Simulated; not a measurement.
# Relaxation around C on the Ga site in GaN

C on the Ga site in GaN, a crystal with space group P6₃mc: neutral, in a supercell of 72 atoms whose total spin moment was set to 1 μB. The atoms were relaxed with r²SCAN.

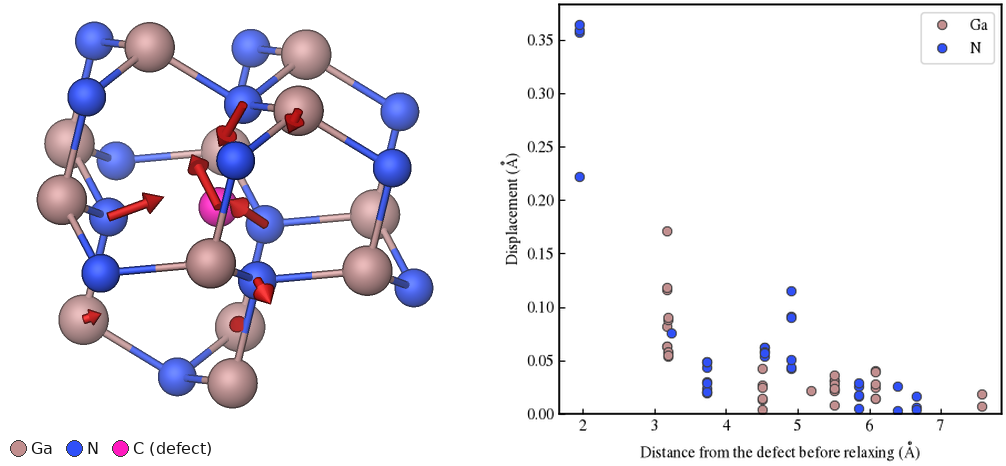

Left: the surroundings of the defect before relaxing, with arrows 3 times as long as the displacements. Right: how far each other atom moves.

The nearest neighbours of the C atom are four N. Some of them move toward it and others away: N from 1.95 Å to 1.49–2.62 Å. C itself leaves the site's centre by 0.46 Å. The largest displacement of another atom is 0.36 Å; beyond 4.8 Å, half the shortest distance between a defect and its periodic image, no atom moves by more than 0.12 Å.

The run (relaxation of atoms, r2SCAN, spin-polarised, Ga35CN36, 72 atoms, k-mesh 1×1×1, cutoff 500 eV) took 15 min on 8 threads of Arm Neoverse N1, shared host.
